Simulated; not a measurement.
**Single-point calculation of EuAl₂Si₂ (part 1 of 2)**

- system: EuAl₂Si₂ (P-3m1, 10 atoms in the cell)
- method: DFT PBE+U, scalar-relativistic, plane waves, PAW, Ueff = 6 eV on Eu f, spin-polarised

The structure derives from an entry of the Crystallography Open Database. Figures and captions count atoms from 1; the log counts them from 0 in places.

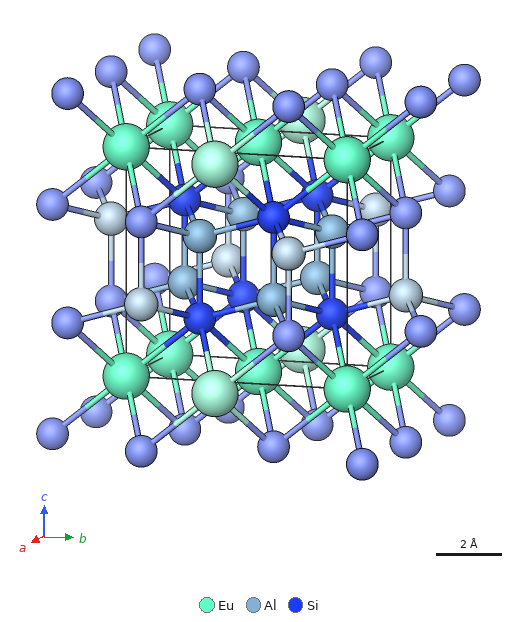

Fig. 1: The structure as given in the input (ball-and-stick view of the cell of the calculation, seen slightly off an axis; neighbours outside the cell are drawn fainter). Near neighbours in the crystal (not all of them lie inside the picture): Eu has 6 Si at 3.11 Å; Al has 4 Si at 2.53 to 2.60 Å; Si has 4 Al at 2.53 to 2.60 Å and 3 Eu at 3.11 Å.

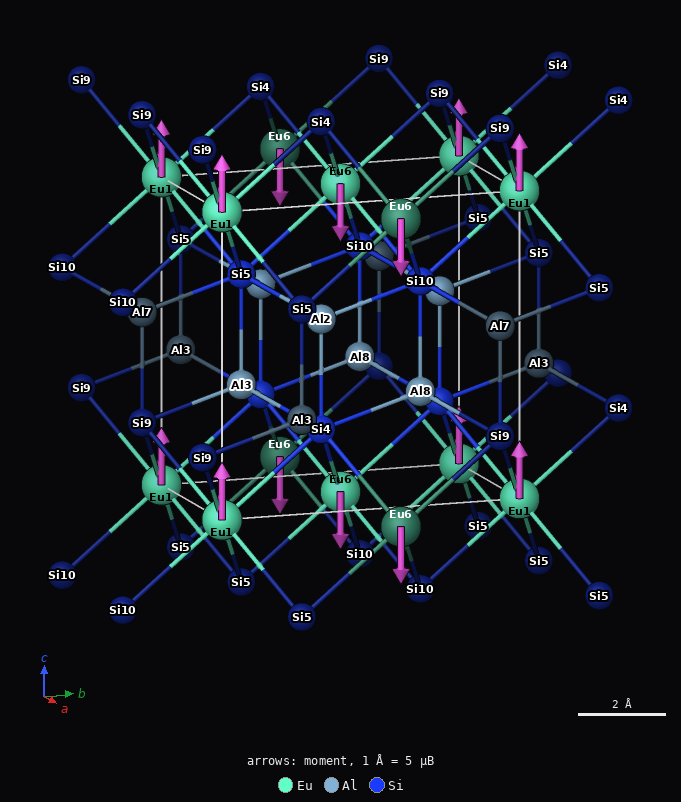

Fig. 2: Magnetic moments of the sites as pink arrows (ball-and-stick view of the cell of the calculation, seen slightly off an axis; neighbours outside the cell are drawn fainter; atoms are numbered from 1 in the order of the input); small moments hardly show. The run is collinear, so the axis drawn is arbitrary. Site moments: Eu6 (−6.88 μB); Eu1 (6.88 μB). They are counted near the atoms and needn't add up to the moment of the cell.

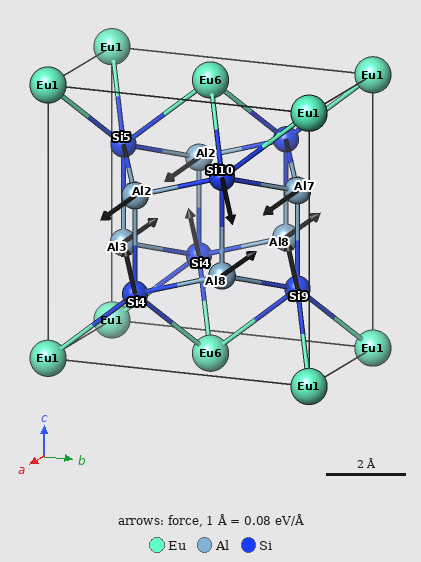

Fig. 3: Forces on the atoms as black arrows (ball-and-stick view of the cell of the calculation, seen slightly off an axis; atoms are numbered from 1 in the order of the input). The largest act on all 4 Si atoms (0.10 eV/Å); all 4 Al atoms (0.10 eV/Å). 

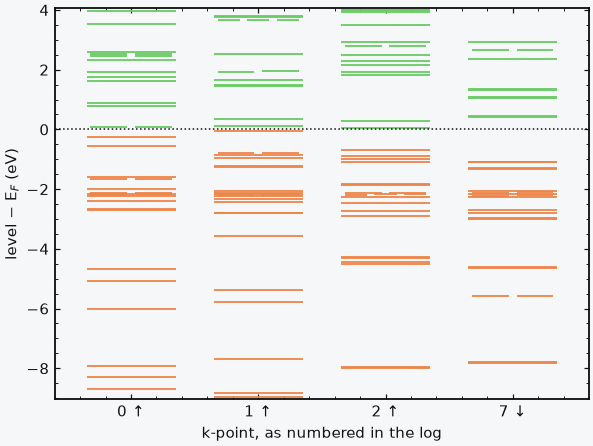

Fig. 4: Kohn–Sham levels near the Fermi level (dotted) at the few k-points that the log prints; levels within 0.02 eV of each other stand side by side. The system is metallic on the full mesh.

The input that produced these results follows, with the program's output.

### The input
```yaml
crystal:
  lattice:
    - [4.1955108475, 0.0, 0.0]
    - [0.0, 7.2668379517, 0.0]
    - [0.0, 0.0, 7.2442209419]
  atoms:
    - { symbol: Eu, position: [0.0, 0.0, 0.0], spin: 7.0 }
    - { symbol: Al, position: [0.0, 0.3333333333, 0.6293105898] }
    - { symbol: Al, position: [0.5, 0.1666666667, 0.3706894102] }
    - { symbol: Si, position: [0.0, 0.3333333333, 0.2703391586] }
    - { symbol: Si, position: [0.5, 0.1666666667, 0.7296608414] }
    - { symbol: Eu, position: [0.5, 0.5, 0.0], spin: -7.0 }
    - { symbol: Al, position: [0.5, 0.8333333333, 0.6293105898] }
    - { symbol: Al, position: [1.0, 0.6666666667, 0.3706894102] }
    - { symbol: Si, position: [0.5, 0.8333333333, 0.2703391586] }
    - { symbol: Si, position: [1.0, 0.6666666667, 0.7296608414] }
basis:
  ecutwfc: 420
  ecutrho_ratio: 4
kpoints:
  mp_grid: { grid: [3, 2, 2] }
hamiltonian:
  xc: pbe
  hubbard: { sites: [{ species: Eu, l: f, u_eff: 6.0 }] }
scf:
  occupations: { method: gaussian, width: 0.05 }
output:
  forces: true
  stress: true
  eigenvalues: true
  populations: true
  hubbard: { sites: [{ species: Eu, l: f }] }
magnetization:
  spin_polarized: true
```

Command:
```bash
dft run input.yaml --threads 4 --pin off --max-ram 10240MiB --backend cpu --events-out ev --progress --plain --runs-dir out
```

### Log
```
Eu: projections on atomic orbitals take those of the free atom [Kr 4d10] 4f7 5s2 5p6 5d0 6s2, of charge +0.00 (hamiltonian.pseudopotentials.projection_atoms); the dataset's partial waves leave at most 1.0e-3 of an orbital's norm unspanned inside its sphere
Al: projections on atomic orbitals take those of the free atom [Ne] 3s2 3p1, of charge +0.00 (hamiltonian.pseudopotentials.projection_atoms); the dataset's partial waves leave at most 3.3e-8 of an orbital's norm unspanned inside its sphere
Si: projections on atomic orbitals take those of the free atom [Ne] 3s2 3p2, of charge +0.00 (hamiltonian.pseudopotentials.projection_atoms); the dataset's partial waves leave at most 6.1e-8 of an orbital's norm unspanned inside its sphere
Engine: dft, aarch64-unknown-linux-gnu
Pseudopotentials: kind: paw
Pseudopotential: Eu, paw, valence charge 17, recommended cutoff 420 eV (normal), Eu.paw
Pseudopotential: Al, paw, valence charge 3, recommended cutoff 420 eV (normal), Al.paw
Pseudopotential: Si, paw, valence charge 4, recommended cutoff 420 eV (normal), Si.paw
Functional definition: PBE
  parameter kappa = 0.804
  parameter beta = 0.06672455060314922
  exchange = pbe_x(kappa = kappa, mu = beta*pi^2/3)
  correlation = pbe_c(beta = beta)
Crystal: 10 atoms, lattice volume = 220.863 Å³
Basis set: ecut = 420 eV, 4235 PW (Γ), exchange–correlation on 60×100×100 points (8 copies of the dense FFT grid, shifted against one another)
Bands: 53, of which v1, the nominal top of the filled ones, is band 31 counted from 1 (30 counted from 0)
Symmetry: 4 space group operations
Space group: P2/m (ITA 10), of the structure as read, at distance tolerance 6.0e-5 Å
Magnetic group: BNS 10.49 (UNI 56), of the structure as read, at distance tolerance 6.0e-5 Å
k-points: 8 of 12
Non-local potential: Eu, projectors of the file, l = 0: 3, l = 1: 2, l = 2: 2, l = 3: 3
Non-local potential: Al, projectors of the file, l = 0: 2, l = 1: 2, l = 2: 1
Non-local potential: Si, projectors of the file, l = 0: 2, l = 1: 2, l = 2: 2
PAW form: soft (Blöchl's): semilocal exchange-correlation on the pseudo side does not see the compensation charge
PAW one-centre angular grid: Eu, 590 points (default); XC on 64 Gauss nodes
PAW one-centre angular grid: Al, 110 points (default); XC on 64 Gauss nodes
PAW one-centre angular grid: Si, 110 points (default); XC on 64 Gauss nodes
Initial density: superposition of atomic densities (chi_scale 0.1, normalization cell, long waves kept (reshape's long-wave potential 0.02 eV rms))
Starting magnetic order: antiferromagnet; a translation exchanges its spin sublattices: spin-degenerate at every k-point
Initial wavefunctions: pseudopotential atomic-orbital guess
Functional: x = pbe(κ = 0.804, μ = 0.2195149727645171), c = pbe(β = 0.06672455060314922)
SCF iter   1: F=—  HF=-22225.927169 eV  |F-HF|=—  |Δ(HF+E_count)|=         —  Δρ=3.18e-2 (↑3.18e-2 ↓3.18e-2)  dr2=4.97e0  dr2_m=9.72e-1  M=0.000 μB ∫|m|=13.989 μB  β_m=0.30  ethr=3.10e-3  ⟨swp⟩=6.7  Hψ=4109  notcnv=0  defer=74
preconditioner: auto → Resta (q_TF=auto, 2.208 Å⁻¹)  ε∞=5.2  [insulator: Δε(μ)=0.204 eV  Ē_g=8.239 eV  σ=0.050 eV  W_gap=0.99  n_scr=38 (ndim 8)  ℏωp=16.9 eV  f_vac=0.000  D(μ)=0.14/eV (n_scr^D=0)  ε∞_Penn≈5.2]
spin=Collinear: Resta preconditioning applied to the charge; magnetization (m = ρ↑ − ρ↓) channel mixes plain (no charge-response kernel on spin).
SCF iter   2: F=—  HF=-22226.987083 eV  |F-HF|=—  |Δ(HF+E_count)|=    1.06e0  Δρ=1.96e-2 (↑1.96e-2 ↓1.96e-2)  dr2=1.90e0  dr2_m=4.01e-1  M=0.000 μB ∫|m|=14.018 μB  β_m=0.48  ethr=3.10e-3  ⟨swp⟩=4.3  Hψ=2079  notcnv=0  defer=1
SCF iter   3: F=—  HF=-22228.186668 eV  |F-HF|=—  |Δ(HF+E_count)|=    1.20e0  Δρ=1.16e-2 (↑1.16e-2 ↓1.16e-2)  dr2=7.62e-1  dr2_m=1.11e-1  M=0.000 μB ∫|m|=14.298 μB  β_m=0.51  ethr=3.07e-3  ⟨swp⟩=2.7  Hψ=1543  notcnv=0
SCF iter   4: F=—  HF=-22228.716793 eV  |F-HF|=—  |Δ(HF+E_count)|=   5.30e-1  Δρ=3.12e-3 (↑3.12e-3 ↓3.12e-3)  dr2=6.44e-2  dr2_m=8.36e-3  M=0.000 μB ∫|m|=14.398 μB  β_m=0.72  ethr=1.23e-3  ⟨swp⟩=5.7  Hψ=2036  notcnv=0  defer=3
SCF iter   5: F=—  HF=-22228.746046 eV  |F-HF|=—  |Δ(HF+E_count)|=   2.93e-2  Δρ=6.25e-4 (↑6.25e-4 ↓6.22e-4)  dr2=3.81e-3  dr2_m=1.38e-4  M=-0.000 μB ∫|m|=14.392 μB  β_m=0.86  ethr=1.04e-4  ⟨swp⟩=5.1  Hψ=2192  notcnv=0  defer=6
SCF iter   6: F=—  HF=-22228.755100 eV  |F-HF|=—  |Δ(HF+E_count)|=   9.05e-3  Δρ=7.65e-4 (↑7.51e-4 ↓7.65e-4)  dr2=3.58e-3  dr2_m=5.02e-4  M=0.000 μB ∫|m|=14.381 μB  β_m=0.93  ethr=6.14e-6  ⟨swp⟩=2.7  Hψ=1299  notcnv=0
SCF iter   7: F=—  HF=-22228.756521 eV  |F-HF|=—  |Δ(HF+E_count)|=   1.42e-3  Δρ=1.30e-4 (↑1.30e-4 ↓1.04e-4)  dr2=9.43e-5  dr2_m=1.06e-5  M=-0.000 μB ∫|m|=14.384 μB  β_m=0.95  ethr=5.77e-6  ⟨swp⟩=2.8  Hψ=1678  notcnv=0
SCF iter   8: F=—  HF=-22228.756538 eV  |F-HF|=—  |Δ(HF+E_count)|=   1.73e-5  Δρ=4.81e-5 (↑2.50e-5 ↓4.81e-5)  dr2=1.01e-5  dr2_m=1.11e-6  M=0.000 μB ∫|m|=14.386 μB  β_m=0.97  ethr=1.52e-7  ⟨swp⟩=2.0  Hψ=1335  notcnv=0
Initial density: handed on by an earlier stage of this run
iter 1 solved again at ethr=2.07e-8 eV; its pass at ethr=1.61e-6 eV (dr2=1.28e-5 eV) is discarded
```

The PBE+U single point behind this (10 atoms in its input) took 14 s of wall time on 4 threads of Arm Neoverse V1, with a peak memory of 0.72 GiB. The host was shared with other jobs. The program was a development build.
